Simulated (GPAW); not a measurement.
# RbCl (Fm-3m): dielectric function, part 2 of 2

Aim: the dielectric function of RbCl (Fm-3m), with and without local fields.

GPAW 26.7.0; PBE and many-body steps on it, plane waves.

So far. Step 4 (ALDA response): The static value is 2.31. Step 5 (RPA response, local-field cutoff (8×8×8 mesh, 94 bands …): The static value is 2.24.

## (5) RPA response, local-field cutoff (8×8×8 mesh, 94 bands, screening to 15 eV, broadening 0.2 eV) (continued)

Level of this step: linear response, RPA, on PBE, plane waves, PAW (GPAW).

The ε₂ has structure finer than the step of the table below, so its rows give means over 2 eV, whole bins alone (the curve runs from 0 to 39.8 eV). Peaks (eV: height): xx, no local fields 8.0: 2.75, 10.0: 3.50, 15.4: 2.90, 17.8: 2.42; xx, local fields 8.0: 1.84, 10.2: 2.49, 17.0: 1.74, 20.2: 1.47.

RPA, broadening 0.2 eV. Table of ε₂ by photon energy; means over each step:

```tsv
photon energy (eV)	xx, no local fields	xx, local fields
2	0.0161	0.0118
4	0.0707	0.0550
6	0.882	0.652
8	2.13	1.41
10	2.65	1.94
12	1.09	1.11
14	1.24	0.662
16	2.04	1.22
18	1.89	1.30
20	1.20	1.20
22	0.551	0.909
24	0.312	0.705
26	0.182	0.384
28	0.204	0.328
30	0.116	0.265
32	0.0810	0.191
34	0.0533	0.155
36	0.0364	0.0812
38	0.0389	0.0730
```

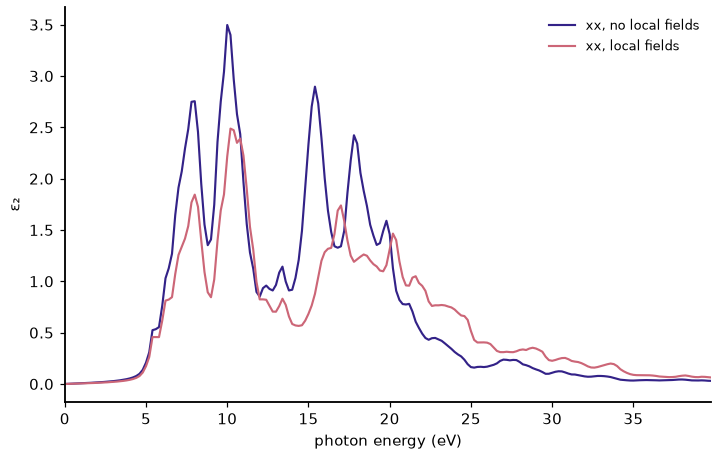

ε₂ against photon energy.

## (6) RPA response, fewer bands (8×8×8 mesh, 13 bands, screening to 50 eV, broadening 0.2 eV)

Contents of run.py:

```python
import json
import numpy as np
from gpaw.mpi import world
from gpaw.response.df import DielectricFunction

df = DielectricFunction('full.gpw',
    ecut=50,
    nbands=13,
    eta=0.2,
    frequencies={'type': 'nonlinear', 'domega0': 0.05, 'omega2': 10.0},
    intraband=False,
    txt='df.txt')
res = {'optical': {}, 'eels': []}
for d in 'x':
    y0, y = df.get_dielectric_function(direction=d, xc='RPA', filename=None)
    res['optical'][d] = [y0.real, y0.imag, y.real, y.imag]
res['w'] = df.get_frequencies()
for q_c in []:
    res['eels'].append(df.get_eels_spectrum(q_c=q_c, xc='RPA', filename=None))

if world.rank == 0:
    with open('result.json', 'w') as f:
        json.dump(res, f, default=lambda x: x.tolist())
```

On the command line:

```bash
$ mpirun -n 4 gpaw python run.py
```

Numbers of over 12 decimals in the logs are rounded to 6 here.

The log of the run:

```text
Using integrator: PointIntegrator
NonLinearFrequencyDescriptor(from 0.000 to 35.685 eV, 289 points)
Nonperiodic BCs:  [False False False]
Using integrator: PointIntegrator
NonLinearFrequencyDescriptor(from 0.000 to 35.685 eV, 289 points)
Nonperiodic BCs:  [False False False]

Calculating chi0 body with:
    Ground state adapter containing:
    Number of spins: 1
    Number of kpoints: 512
    Number of irreducible kpoints: 29
    Number of completely occupied states: 8
    Number of partially occupied states: 8
    Occupied states memory: 1.6875 M / cpu

[...]
Ground state adapter containing:
    Number of spins: 1
    Number of kpoints: 512
    Number of irreducible kpoints: 29
    Number of completely occupied states: 8
    Number of partially occupied states: 8
    Occupied states memory: 1.6875 M / cpu

    Linear response parametrization:
    Number of frequency points: 289
    Planewave cutoff: 50.0
    Number of bands: 13
    Number of planewaves: 59
    Broadening (eta): 0.2
Integrating chi0 head and wings.

Symmetries of q_c:
    Direct symmetries (Uq -> q): 48
    Indirect symmetries (TUq -> q): 0
In total 48 allowed symmetries.

  [... matrices ...]
29 groups of equivalent kpoints. 94.3359375% reduction.

Integral kind: spectral function wings
```

Elapsed: 4.3 s, on 4 MPI ranks of Arm Neoverse V1, shared host; peak memory 0.98 GiB.

Numbers from this step:

- ε at zero frequency: 1.986
- the same without local fields: 2.118

## (7) RPA response, scissors (8×8×8 mesh, 94 bands, screening to 50 eV, broadening 0.2 eV)

Changes to run.py since step 6:

```diff
@@ -7,3 +7,3 @@
     ecut=50,
-    nbands=13,
+    nbands=94,
     eta=0.2,
@@ -11,2 +11,3 @@
     intraband=False,
+    eshift=1.0,
     txt='df.txt')
```

On the command line:

```bash
$ mpirun -n 4 gpaw python run.py
```

The log of the run:

```text
Using integrator: PointIntegrator
NonLinearFrequencyDescriptor(from 0.000 to 89.204 eV, 381 points)
Nonperiodic BCs:  [False False False]
Using integrator: PointIntegrator
NonLinearFrequencyDescriptor(from 0.000 to 89.204 eV, 381 points)
Nonperiodic BCs:  [False False False]

Calculating chi0 body with:
    Ground state adapter containing:
    Number of spins: 1
    Number of kpoints: 512
    Number of irreducible kpoints: 29
    Number of completely occupied states: 8
    Number of partially occupied states: 8
    Occupied states memory: 1.6875 M / cpu

[...]
Ground state adapter containing:
    Number of spins: 1
    Number of kpoints: 512
    Number of irreducible kpoints: 29
    Number of completely occupied states: 8
    Number of partially occupied states: 8
    Occupied states memory: 1.6875 M / cpu

    Linear response parametrization:
    Number of frequency points: 381
    Planewave cutoff: 50.0
    Number of bands: 94
    Number of planewaves: 59
    Broadening (eta): 0.2
Integrating chi0 head and wings.

Symmetries of q_c:
    Direct symmetries (Uq -> q): 48
    Indirect symmetries (TUq -> q): 0
In total 48 allowed symmetries.

  [... matrices ...]
29 groups of equivalent kpoints. 94.3359375% reduction.

Integral kind: spectral function wings
```

Elapsed: 7.6 s, on 4 MPI ranks; peak memory 1.1 GiB; 30 s of CPU time.

This step gave:

- ε at zero frequency: 2.093
- the same without local fields: 2.447

The static value is 2.09.

## (8) RPA response, more bands than the file holds (8×8×8 mesh, 282 bands, screening to 30 eV, broadening 0.2 eV)

Changes to run.py since step 7:

```diff
@@ -6,4 +6,4 @@
 df = DielectricFunction('full.gpw',
-    ecut=50,
-    nbands=94,
+    ecut=30,
+    nbands=282,
     eta=0.2,
@@ -11,3 +11,2 @@
     intraband=False,
-    eshift=1.0,
     txt='df.txt')
```

On the command line:

```bash
$ mpirun -n 4 gpaw python run.py
```

The log of the run:

```text

--- the script ended with ---
AssertionError: (282, 109)
```

Elapsed: 12 s, on 4 MPI ranks; peak memory 0.57 GiB.

The run stopped with an error after 12 s.

The fault put into this input: more bands than the file holds.

## (9) The runs together

Times are wall times on 4 MPI ranks of Arm Neoverse V1, shared host, good to a factor of about two.

```tsv
run	ε(0)	without local fields	time
RPA response	2.18	2.58	36 s
ALDA response	2.31	2.58	12 s
RPA response, local-field cutoff (8×8×8 mesh, 94 bands, screening to 15 eV, broadening 0.2 eV)	2.24	2.58	10 s
RPA response, fewer bands (8×8×8 mesh, 13 bands, screening to 50 eV, broadening 0.2 eV)	1.99	2.12	4.3 s
RPA response, scissors (8×8×8 mesh, 94 bands, screening to 50 eV, broadening 0.2 eV)	2.09	2.45	7.6 s
```

## (10) What came out

```json
{
 "RPA response": "ε(0) 2.18",
 "ALDA response": "ε(0) 2.31",
 "RPA response, local-field cutoff (8×8×8 mesh, 94 bands, screening to 15 eV, broadening 0.2 eV)": "ε(0) 2.24",
 "RPA response, fewer bands (8×8×8 mesh, 13 bands, screening to 50 eV, broadening 0.2 eV)": "ε(0) 1.99",
 "RPA response, scissors (8×8×8 mesh, 94 bands, screening to 50 eV, broadening 0.2 eV)": "ε(0) 2.09"
}
```

What this shows: In the optical limit the electronic ε(0) is 2.18, against 2.58 without local fields. ALDA response: ε(0) = 2.31. RPA response, local-field cutoff (8×8×8 mesh, 94 bands, screening to 15 eV, broadening 0.2 eV): ε(0) = 2.24. RPA response, fewer bands (8×8×8 mesh, 13 bands, screening to 50 eV, broadening 0.2 eV): ε(0) = 1.99. RPA response, scissors (8×8×8 mesh, 94 bands, screening to 50 eV, broadening 0.2 eV): ε(0) = 2.09. ε(0) converges slowly with a Γ-centred mesh, and this one is not shown settled. Unless a shift is named, the levels are those of the density functional, and only a kernel with a long-range part can bind an exciton.

[Paths, hosts, dates, memory and timing lines, banners, echoed tables and standing remarks are left out of the program output.]

[Logs are printed without paths, hosts, clocks, repeated set-up lines and the standing remarks that a program may print on its own settings, such as how far it seeks lower states.]

[Runs of the session that timed out or met a known fault of the program may be left out.]

[Hosts, paths, dates, database ids (printed as entryN), source tags and the programs' standing remarks are cut or masked in the printed files.]
